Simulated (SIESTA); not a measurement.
# Energy of Bi along an even scaling of the cell

System: Bi (P2₁/m, 4 atoms in the cell).
Method: Kohn-Sham DFT of a periodic cell, PBEsol, PseudoDojo 0.4 standard, converted to PSML, no spin polarisation (SIESTA 5.4.2).

The 7 runs differ only in the geometry, by an even scaling of the cell at fixed fractional positions. The structure derives from a Materials Project entry.

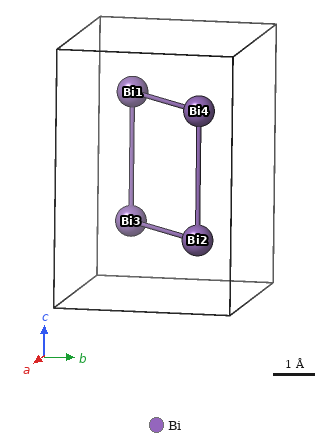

Figure 1. The structure of run 4 (ball-and-stick view of the cell of the calculation, seen slightly off an axis; atoms are numbered from 1 in the order of the input). An atom can appear more than once, as a periodic image.

## Input of run 4
```
SystemName                      Bi
SystemLabel                     Bi
NumberOfSpecies                 1
NumberOfAtoms                   4
%block ChemicalSpeciesLabel
  1  83 Bi
%endblock ChemicalSpeciesLabel

LatticeConstant                 1.0 Ang
%block LatticeVectors
     4.6584121839     0.0000000000     0.0000000000
     0.0000000000     4.5263885800     0.0000000000
    -0.3459734563     0.0000000000     6.5119480672
%endblock LatticeVectors
AtomicCoordinatesFormat         Fractional
%block AtomicCoordinatesAndAtomicSpecies
     0.2513749200     0.2500000000     0.7487333800  1  Bi
     0.7486250800     0.7500000000     0.2512666200  1  Bi
     0.2498876900     0.2500000000     0.2488803300  1  Bi
     0.7501123100     0.7500000000     0.7511196700  1  Bi
%endblock AtomicCoordinatesAndAtomicSpecies

%block kgrid.MonkhorstPack
    6   0   0  0.0
    0   6   0  0.0
    0   0   4  0.0
%endblock kgrid.MonkhorstPack
XC.Functional                   GGA
XC.Authors                      PBEsol
PAO.BasisSize                   DZP
PAO.EnergyShift                 0.003 Ry
Mesh.Cutoff                     500 Ry
OccupationFunction              FD
ElectronicTemperature           0.05 eV
MaxSCFIterations                120
SCF.MustConverge                false
SCF.Mixer.Method                Pulay
SCF.Mixer.Weight                0.25
SCF.Mixer.History               8
SCF.DM.Tolerance                5.0e-05
SCF.H.Tolerance                 1.0e-03 eV
WriteForces                     true
Charge.Mulliken                 end
Charge.Hirshfeld                end
Charge.Voronoi                  end
SaveRho                         true
SaveElectrostaticPotential      true
%block PAO.Basis
  Bi 4
  n=6 0 2
    5.772 0.000
  n=6 1 2
    8.065 0.000
  n=5 2 2
    3.889 0.000
  n=6 2 1
    8.065
%endblock PAO.Basis
```

Command:
```bash
siesta Bi.fdf > Bi.out 2>&1
```

Lattice vectors (Å) and fractional positions of run 4:
```
   4.658412    0.000000    0.000000
   0.000000    4.526389    0.000000
  -0.345973    0.000000    6.511948
Bi  0.251375  0.250000  0.748733
Bi  0.748625  0.750000  0.251267
Bi  0.249888  0.250000  0.248880
Bi  0.750112  0.750000  0.751120
```

Run 3 has the same physical settings and fractional positions; its lattice vectors (Å) are:
```
   4.627147    0.000000    0.000000
   0.000000    4.496009    0.000000
  -0.343651    0.000000    6.468242
```

## Results, with one run withheld

```csv
run,volume per atom (Å³),"free energy per atom, from the lowest run given (meV)",pressure (GPa)
1,32.268,7.40,2.35
2,32.954,0.13,1.11
3,33.641,?,?
4,34.327,0.00,−0.99
5,35.014,6.15,−1.86
6,35.700,15.83,−2.64
7,36.387,28.69,−3.35
```

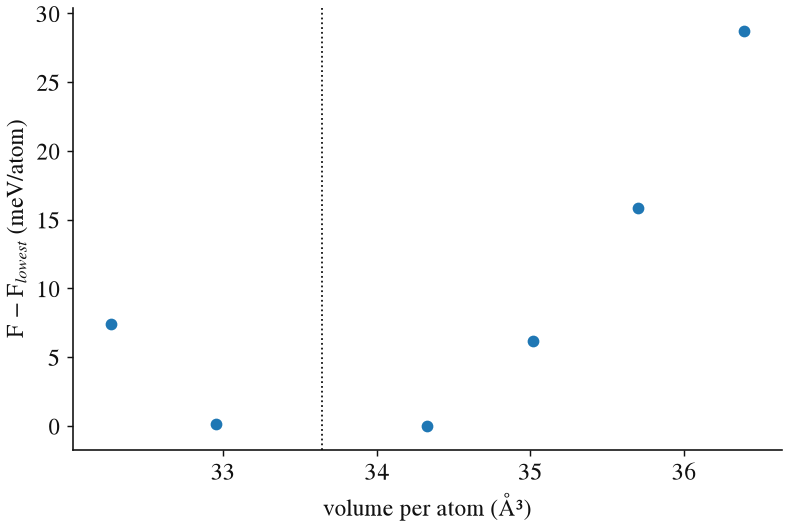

Figure 2. Free energy per atom of the runs given; the dotted line marks run 3.

What should run 3 give?

A cubic polynomial in V^(−2/3) (the Birch–Murnaghan form), fitted to the 6 runs given, misses them by under 0.01 meV per atom. With x = V^(−2/3) − 0.09456 Å⁻², it reads F = 0.41171 − 3649.5 x + 1.2886e+06 x² + 3.9682e+06 x³ (meV per atom). At run 3 it gives −2.16 meV per atom, and the run itself gives −2.19. The slope of the fit gives a pressure −dF/dV of −0.01 GPa there, and the run prints 0.00 GPa. The fit has its minimum at 33.637 Å³ per atom, where V d²F/dV² gives 50.9 GPa. Cell shape and fractional positions are held, so this is the stiffness under even scaling; the relaxed bulk modulus wasn't computed.

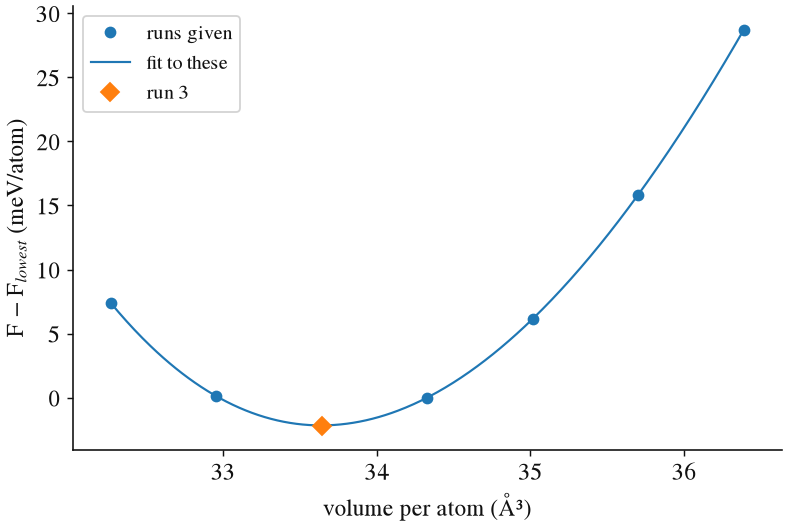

Figure 3. The fit and the withheld run.

## Some lines of the output (run 3)
```
[...]
outcell: Cell volume (Ang**3)        :    134.5633
stepf: Fermi-Dirac step function
siesta: Etot    =     -8915.868706
siesta: FreeEng =     -8915.891550
        iscf     Eharris(eV)        E_KS(eV)     FreeEng(eV)     dDmax    Ef(eV) dHmax(eV)
siesta: E_KS(eV) =            -8915.9909
siesta: E_KS - E_eggbox =     -8915.9909
siesta: Etot    =     -8915.990863
siesta: FreeEng =     -8916.013680
siesta:         Fermi =      -4.136070
siesta: Cell volume =        134.563338 Ang**3
    Orbital volume contribution        =           4.776084 eV
```

Notes: Points of doubt noted for this run: mulliken charges of long orbitals. Spin–orbit coupling is left out, which matters for Bi. With a small basis of atomic orbitals these values can differ much from converged plane-wave results.

Run times: 7 timed runs behind this (PBEsol single point; inputs of 4 atoms) needed 44 to 71 s of wall time each (median 62 s), on one thread of AMD EPYC 7R43 (Zen 3). The hosts were shared with other jobs, which can slow a run.
